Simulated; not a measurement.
# Charge state 0 of Mg_Al in AlN (P6_3mc), part 2 of 3

One charge state (0) of a substitutional impurity in AlN (P6_3mc), run in a cell of 72 host atoms with 1 Al taken out and 1 Mg put in.

Plane-wave PAW DFT, r2SCAN and HSE06; relaxation and single points of a defect supercell.

So far: The starting structure; Relaxation, r2SCAN.

## Step 2: Relaxation, r2SCAN (continued)

Level of this step: plane-wave PAW DFT, r2SCAN; relaxation of all atoms of a supercell; PAW set soft_1.

Relaxation path:

| step | energy less that of the first step (eV) | largest force component (eV/Å) |
| --- | --- | --- |
| 1 | 0.0000 | 2.8266 |
| 2 | -1.7255 | 1.5809 |
| 3 | -2.3445 | 1.1050 |
| 4 | -2.4762 | 0.4885 |
| 5 | -2.5037 | 0.0747 |
| 6 | -2.5068 | 0.0602 |
| 7 | -2.5125 | 0.1288 |
| 8 | -2.5150 | 0.1395 |
| 9 | -2.5149 | 0.1402 |
| 10 | -2.5150 | 0.1395 |
| 11 | -2.5149 | 0.1401 |
| 12 | -2.5198 | 0.1183 |
| 13 | -2.5219 | 0.0575 |
| 14 | -2.5224 | 0.0082 |
| 15 | -2.5224 | 0.0082 |

Relaxation steps 9, 11 were tried and not accepted.

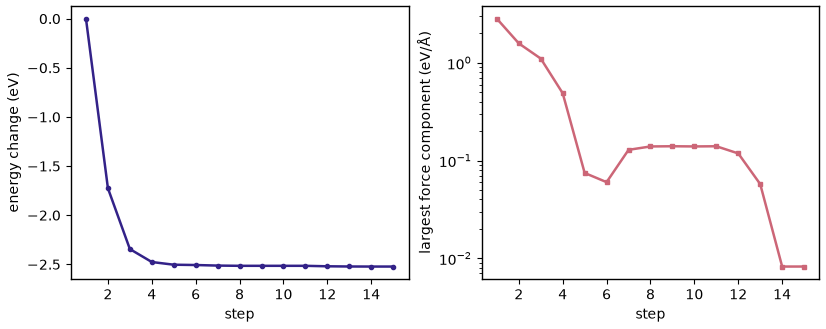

Energy and largest force along the relaxation.

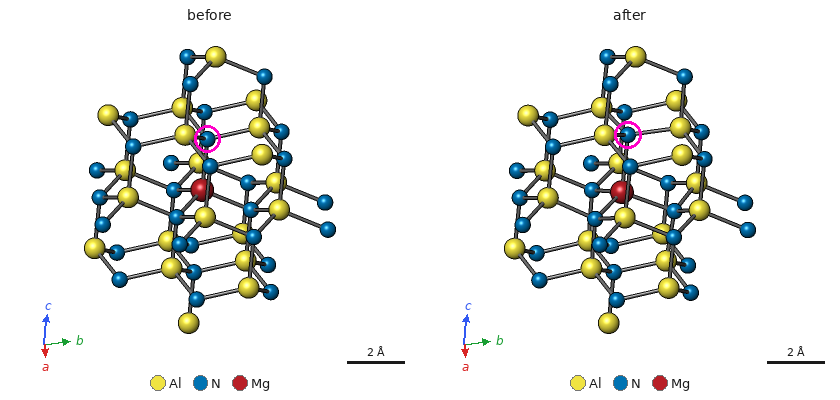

Before and after: the atoms that start within 5 Å of the centre. N40, which moves most, is ringed if it is among them.

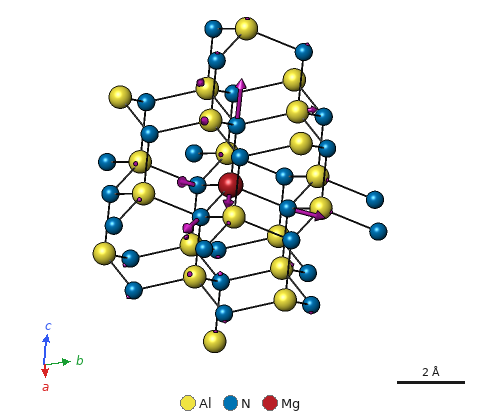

Displacements in the relaxation from the typed sites near the centre, exaggerated, the mean shift taken out; the longest in the cell stands for 0.17 Å.

The atoms that moved most (Å, from the sites as typed, ahead of the random displacement, the mean shift of all atoms taken out):

| atom | dx | dy | dz | length |
| --- | --- | --- | --- | --- |
| N40 | 0.003 | 0.001 | 0.174 | 0.174 |
| N43 | -0.001 | 0.127 | -0.023 | 0.129 |
| N11 | -0.109 | -0.062 | -0.026 | 0.128 |
| N35 | 0.103 | -0.059 | -0.024 | 0.121 |
| Mg34 | -0.003 | -0.002 | -0.069 | 0.069 |
| Al45 | 0.001 | 0.043 | 0.010 | 0.044 |
| Al13 | -0.037 | -0.021 | 0.005 | 0.043 |
| Al37 | 0.037 | -0.021 | 0.008 | 0.043 |

The largest force component ends at 0.0082 eV/Å, within the tolerance of 0.02 eV/Å. The energy fell by 2.52 eV, counted from the randomly displaced start.

Neighbours of Mg34 at the end:

| atom | distance (Å) |
| --- | --- |
| N35 | 1.990 |
| N11 | 1.992 |
| N43 | 1.997 |
| N40 | 2.143 |
| N36 | 2.991 |
| Al9 | 3.014 |
| Al41 | 3.016 |
| Al33 | 3.016 |

## Step 3: Relaxing the atoms, HSE06

A change of functional changes the forces, most of all where a carrier localises, so the structure is relaxed again under HSE06.

Contents of q0_M1.hrelax/input.yaml:

```yaml
crystal:
  checkpoint: "../q0_M1.relax.run"
  host: checkpoint
basis:
  ecutwfc: 420
  xc_grid: 2
hamiltonian:
  xc: hse06
  pseudopotentials: { kind: paw, paw: { folder: soft_1 } }
kpoints:
  mp_grid: { grid: [1, 1, 1], shift: [0.25, 0.25, 0.25] }
magnetization:
  spin_polarized: true
  initial_magnetization: 1
  spin_locking: { lock_magnetization: hard }
scf:
  occupations: { method: fixed }
  max_iter: 80
output:
  forces: true
  charged_corrections:
    epsilon: [4.49, 4.49, 4.72]
    static_epsilon: [8.15, 8.15, 9.65]
    defect_position: [0.444444, 0.555556, 0.499602]
relax:
  f_tol: 0.03
  max_steps: 40
  escape_saddle: false
checkpoint:
  write: "../q0_M1.hrelax.run"
  compress: false
  write_wavefunctions: true
  write_every: 100000
```

Run with:

```sh
$ dft run input.yaml --threads 8 --pin off --max-ram 18841MiB --backend cpu --events-out ev --progress --plain --runs-dir out
```

Numbers of over 12 decimals in the logs are rounded to 6 here.

Log:

```text
[...]
Warning: kpoints.mp_grid.shift: disabling space-group detection — at a shift other than 0 and half a step a hybrid functional's run that is held to the crystal's symmetry can end above its lowest state, and by default nothing tells of it, so the full k-mesh [...]
crystal.checkpoint: the structure is that of <dir>, a `relax` run, at its step 15: its result, under r2scan at a charge of 0 e; 72 atoms read, 1 with a starting moment; this deck's functional is hse06; [...]
exact exchange: scf.exx.singularity resolves to wigner_seitz, which cuts the screened interaction at the faces of the exchange supercell's Wigner-Seitz cell, so that each pair interacts once, at the shortest of its separations (the periodic images that this [...]
[...]
davidson cushion auto → on  (no smearing: the cushion is to keep the highest requested band from converging to the state above it; pin scf.eigensolver.cushion to override)
Crystal: 72 atoms, lattice volume = 748.907 Å³
Basis set: ecut = 420 eV, 14685 PW (Γ), exchange–correlation on 128×128×144 points (8 copies of the dense FFT grid, shifted against one another)
Bands: 220, of which v1, the nominal top of the filled ones, is band 148 counted from 1 (147 counted from 0)
Symmetry: 1 space group operations
k-points: 1
[...]
Starting moments: Σ|m| = 1 μB on 1 of 72 sites
[...]
SCF iter  19: F=-34656.691545 eV  HF=-34656.691545 eV  |F-HF|=7.49e-9  |Δ(HF+E_count)|=   1.25e-8  Δρ=1.13e-6 (↑1.13e-6 ↓9.83e-7)  dr2=1.52e-8  dr2_m=4.76e-9  M=1.000 μB ∫|m|=1.110 μB  ethr=5.57e-11  ⟨swp⟩=3.5  Hψ=1001  notcnv=0
SCF 1 converged in 19 iterations: F = -34656.691545 eV  dr2 = 1.52e-8
[...]
Starting moments: Σ|m| = 1 μB on 1 of 72 sites; this step starts from the density that it was given
[...]
Exchange kernel: α = 0.2500, screened, ω = 0.2079 Å⁻¹, Wigner–Seitz truncation, v(0) = 858.6100 eV·Å³, q-mesh 1×1×1, nearest image of the exchange supercell L = 9.32 Å, pair-density grid 45×45×48, without the augmentation charges, whose exchange is taken in [...]
Frozen-core exchange: fock
[...]
SCF iter   7: F=-34673.148757 eV  HF=-34673.148803 eV  |F-HF|=4.54e-5  |Δ(HF+E_count)|=   1.05e-5  Δρ=8.32e-5 (↑8.32e-5 ↓3.56e-5)  dr2=6.20e-5  dr2_m=1.72e-5  M=1.000 μB ∫|m|=1.196 μB  ethr=7.96e-8  ⟨swp⟩=5.0  Hψ=1317  notcnv=0
SCF 2 stopped early in 7 iterations: F = -34673.148757 eV  dr2 = 6.20e-5
  Residual-converged pass: ⟨swp⟩=3.0  Hψ=1118  notcnv=0  max |occ|·‖R‖ = 6.2e-6 eV (tolerance 6.7e-6 eV)  dr2=6.26e-5  dr2_m=1.72e-5  dr2_onsite=4.87e-6  max |Δocc| = 0.0e0
hybrid outer 1: dexx = +2.130e-1 eV, tail = 2.42e-4 eV
SCF iter   1: F=—  HF=-34673.147734 eV  |F-HF|=—  |Δ(HF+E_count)|=         —  Δρ=3.51e-5 (↑3.51e-5 ↓1.61e-5)  dr2=1.54e-5  dr2_m=2.21e-6  M=1.000 μB ∫|m|=1.196 μB  β_m=0.30  ethr=4.10e-7  ⟨swp⟩=3.0  Hψ=975  notcnv=0
[...]
SCF iter   6: F=-34673.147740 eV  HF=-34673.147740 eV  |F-HF|=3.22e-8  |Δ(HF+E_count)|=   3.10e-7  Δρ=1.93e-6 (↑9.78e-7 ↓1.93e-6)  dr2=4.33e-8  dr2_m=6.28e-9  M=1.000 μB ∫|m|=1.196 μB  ethr=3.85e-10  ⟨swp⟩=4.0  Hψ=1132  notcnv=0
SCF 3 converged in 6 iterations: F = -34673.147740 eV  dr2 = 4.33e-8
[...]
hybrid outer 2: dexx = +1.288e-5 eV, tail = 1.18e-7 eV, Δε = 2.50e-3 eV (about 8.14e-5 eV left of the loop's levels), ΔF = 8.52e-3 eV/Å (tail 6.49e-4)
this state was not tested for a lower state beside it, because the functional holds exact exchange (a hybrid, or Hartree-Fock), whose exchange loop this test does not read (fock_operator); [...]
relax step   1: F+E_penalty+E_count = -34673.14774044 eV  Δ(F+E_penalty+E_count) = +0.000e0 eV  max|allowed force component| = 4.817e-1 eV/Å  Δτ_max = 0.0000 Å  (32 SCF iters, accepted)
[...]
relax step   2: F+E_penalty+E_count = -34673.17146081 eV  Δ(F+E_penalty+E_count) = -2.372e-2 eV  max|allowed force component| = 3.046e-1 eV/Å  Δτ_max = 0.0179 Å  (8 SCF iters, dr2 threshold 1.45e-5 eV, accepted)
relax step   3: F+E_penalty+E_count = -34673.18503318 eV  Δ(F+E_penalty+E_count) = -1.357e-2 eV  max|allowed force component| = 6.371e-2 eV/Å  Δτ_max = 0.0328 Å  (14 SCF iters, dr2 threshold 5.80e-6 eV, accepted)
[...]
relax step   4: F+E_penalty+E_count = -34673.18593445 eV  Δ(F+E_penalty+E_count) = -9.013e-4 eV  max|allowed force component| = 2.014e-2 eV/Å  Δτ_max = 0.0045 Å  (10 SCF iters, accepted)
hybrid SCF converged: 2 outer / 10 inner (+0 warm-up), last move |dexx| = 1.15e-7 eV, tail = 2.44e-8 eV
Magnetization: 1.0000 μB (148.0000 up, 147.0000 down)
Absolute magnetization: 1.1797 μB (∫|ρ↑−ρ↓|, with the PAW one-centre terms)
[...]
Per-site moments (μB) at R_I (Å): [(3.830305608055808e-5, 0.778031), (-0.000178938, 0.759934), (0.000838722, 0.778059), [... 69 left out ...]
Free energy (F): -34673.185934 eV
[...]
Internal energy: -34673.185934 eV  (E = F + TS)
E sigma→0 (E₀):  -34673.185934 eV
Fermi energy:    6.186616 (↑ 6.088673, ↓ 6.186616) eV
[...]
--- Forces (eV/Å), atoms counted from 1 ---
  atom   1  Al    -0.00003403    -0.00225322     0.00114242
  atom   2  Al     0.00197203     0.00447047     0.00110665
  [... 6 atoms left out ...]
  atom   9  Al    -0.00411447    -0.00186681    -0.00470627
  [... 1 atom left out ...]
  atom  11  N      0.00017397     0.00107079     0.00689346
  [... 1 atom left out ...]
  atom  13  Al     0.00678153     0.00468921    -0.00528015
  [... 19 atoms left out ...]
  atom  33  Al     0.00313066    -0.00137395    -0.00383769
  atom  34  Mg     0.00272773     0.00761243    -0.02013995
  atom  35  N     -0.00219204     0.00237004     0.00698982
  atom  36  N      0.00001170    -0.00063139     0.00965744
  [... 3 atoms left out ...]
  atom  40  N     -0.00031582     0.00056348    -0.00416824
  atom  41  Al     0.00005487     0.00362219    -0.00198961
  [... 1 atom left out ...]
  atom  43  N      0.00045318    -0.00649840     0.00936804
  [... 29 atoms left out ...]
  max |Σ_I F_I| component: 2.09e-4 eV/Å
--- Band table (eV) ---
[...]
guard bands above this table: 20 of the run's 220 bands. The solve was not asked for them (output.publish_guard_bands: true or output.eigenvalues: true publishes all)
--- Relaxed structure (4 steps of the walk, 4 accepted, 0 SCFs on fresh bases) ---
  F+E_penalty+E_count = -34673.18593445 eV   max|allowed force component| = 2.014e-2 eV/Å
  atoms:
    - { symbol: Al, position: [0.222226, 0.111024, 0.250224], spin: 0.0 }
    - { symbol: Al, position: [0.109419, 0.221334, 0.499069], spin: 0.0 }
    [... 6 atoms left out ...]
    - { symbol: Al, position: [0.219635, 0.443029, 0.251074], spin: 0.0 }
    [... 1 atom left out ...]
    - { symbol: N, position: [0.206832, 0.436767, 0.438686], spin: 0.0 }
    [... 1 atom left out ...]
    - { symbol: Al, position: [0.213522, 0.440013, 0.751399], spin: 0.0 }
    [... 19 atoms left out ...]
    - { symbol: Al, position: [0.556717, 0.443058, 0.251093], spin: 0.0 }
    - { symbol: Mg, position: [0.444151, 0.555399, 0.489005], spin: 0.0 }
    - { symbol: N, position: [0.562624, 0.437172, 0.438678], spin: 0.0 }
    - { symbol: N, position: [0.444536, 0.555257, 0.193261], spin: 0.0 }
    [... 3 atoms left out ...]
    - { symbol: N, position: [0.444488, 0.555408, 0.712001], spin: 1.0 }
    - { symbol: Al, position: [0.556772, 0.780136, 0.251082], spin: 0.0 }
    [... 1 atom left out ...]
    - { symbol: N, position: [0.563033, 0.792945, 0.438775], spin: 0.0 }
    [... 29 atoms left out ...]
```

Run time: 12 min. Hardware: 8 threads of Arm Neoverse V1, shared host; peak memory 3.4 GiB; 1.6 h of CPU time.

Step by step:

| step | energy less that of the first step (eV) | largest force component (eV/Å) |
| --- | --- | --- |
| 1 | 0.0000 | 0.4817 |
| 2 | -0.0237 | 0.3046 |
| 3 | -0.0373 | 0.0637 |
| 4 | -0.0382 | 0.0201 |

The atoms that moved most (Å):

| atom | dx | dy | dz | length |
| --- | --- | --- | --- | --- |
| Mg34 | 0.001 | 0.001 | -0.040 | 0.040 |
| N40 | -0.001 | -0.001 | 0.037 | 0.037 |
| Al13 | -0.023 | -0.014 | 0.008 | 0.028 |
| Al37 | 0.023 | -0.013 | 0.008 | 0.027 |
| Al45 | 0.000 | 0.027 | 0.006 | 0.027 |
| Al38 | 0.000 | 0.000 | 0.011 | 0.011 |
| Al41 | 0.000 | 0.006 | 0.004 | 0.007 |
| N36 | 0.001 | 0.001 | 0.007 | 0.007 |

The largest force component ends at 0.0201 eV/Å, within the tolerance of 0.03 eV/Å. The energy fell by 0.04 eV.

Neighbours of Mg34 at the end:

| atom | distance (Å) |
| --- | --- |
| N35 | 1.975 |
| N11 | 1.980 |
| N43 | 1.981 |
| N40 | 2.220 |
| N36 | 2.945 |
| Al9 | 2.983 |
| Al41 | 2.984 |
| Al33 | 2.984 |

## Step 4: Single point

This run also reports how far each state near the gap is spread, and the spin density at the nuclei.

Contents of q0_M1.hyb/input.yaml:

```yaml
crystal:
  checkpoint: "../q0_M1.hrelax.run"
  host: checkpoint
basis:
  ecutwfc: 420
  xc_grid: 2
hamiltonian:
  xc: hse06
  pseudopotentials: { kind: paw, paw: { folder: soft_1 } }
kpoints:
  mp_grid: { grid: [1, 1, 1], shift: [0.25, 0.25, 0.25] }
magnetization:
  spin_polarized: true
  initial_magnetization: 1
  spin_locking: { lock_magnetization: hard }
scf:
  occupations: { method: fixed }
  max_iter: 80
output:
  forces: true
  charged_corrections:
    epsilon: [4.49, 4.49, 4.72]
    static_epsilon: [8.15, 8.15, 9.65]
    defect_position: [0.444444, 0.555556, 0.499602]
  eigenvalues: true
  eigenstates: { localisation: true }
  populations: true
  efg: {}
  write_density: true
  write_potential: true
  volumetric_format: npy
checkpoint:
  read: "../q0_M1.hrelax.run"
  write: "../q0_M1.hyb.run"
  compress: false
  write_wavefunctions: false
  write_every: 100000
```

Log:

```text
[...]
Warning: checkpoint.read: spin seed differs: saved <digest>, current <digest>; [...]
[...]
Crystal: 72 atoms, lattice volume = 748.907 Å³
Basis set: ecut = 420 eV, 14685 PW (Γ), exchange–correlation on 128×128×144 points (8 copies of the dense FFT grid, shifted against one another)
Bands: 220, of which v1, the nominal top of the filled ones, is band 148 counted from 1 (147 counted from 0)
Symmetry: 1 space group operations
k-points: 1
[...]
Stability of the state it starts from, as read at its close in the collinear treatment: not read, because the functional holds exact exchange (a hybrid, or Hartree-Fock), whose exchange loop this test does not read (fock_operator); its run was given moments
[...]
Frozen-core exchange: fock
[...]
atom  43  N  V_zz =    -1.052014   η = 0.8616   by run symmetry: not_imposed
[...]
atom  58  Al V_zz =    +1.163848   η = 0.5805   by run symmetry: not_imposed
[...]
--- Band table (eV) ---
[...]
--- Löwdin populations: 72 sites ---
  site symbol       q [e]    m [muB]
     0     Al      1.8874    -0.0007
     1     Al      1.9044    -0.0024
  [... 6 atoms left out ...]
     8     Al      1.9171    -0.0009
  [... 1 atom left out ...]
    10      N      6.1869     0.0442
  [... 21 atoms left out ...]
    32     Al      1.9166    -0.0009
    33     Mg      8.3698    -0.0102
    34      N      6.1868     0.0417
    35      N      6.0500     0.0001
  [... 3 atoms left out ...]
    39      N      5.8419     0.7192
    40     Al      1.9170    -0.0010
  [... 1 atom left out ...]
    42      N      6.1848     0.0487
  [... 14 atoms left out ...]
    57     Al      1.9074    -0.0020
  [... 14 atoms left out ...]
  spilling = 0.008265 (of n_electrons = 295.000000)
[key lines of the parts left out:]
Magnetization: 1.0000 μB (148.0000 up, 147.0000 down)
Free energy (F): -34673.185934 eV
Fermi energy:    6.186635 (↑ 6.088677, ↓ 6.186635) eV
```

Wall time 2.3 min (8 threads); peak memory 2.8 GiB; 17 min of CPU time.

In the SCF lines HF is the Harris–Foulkes energy and dr2 the Hartree energy of the density residual, in eV; the loop may stop once dr2 is under the threshold and the program's other checks hold. Hψ counts applications of the Hamiltonian.

[end of part 2 of 3]

[Logs are printed without paths, hosts, clocks, repeated set-up lines and the standing remarks that a program may print on its own settings, such as how far it seeks lower states.]

[Hosts, paths, dates, database ids (printed as entryN), source tags and the programs' standing remarks are cut or masked in the printed files.]

[A defect's name tells the site on which it was built; relaxed atoms can leave that site.]

[For some hosts the program warned that the k-mesh of the response run may be too coarse for force constants and the static dielectric constant; such warnings are not shown here.]
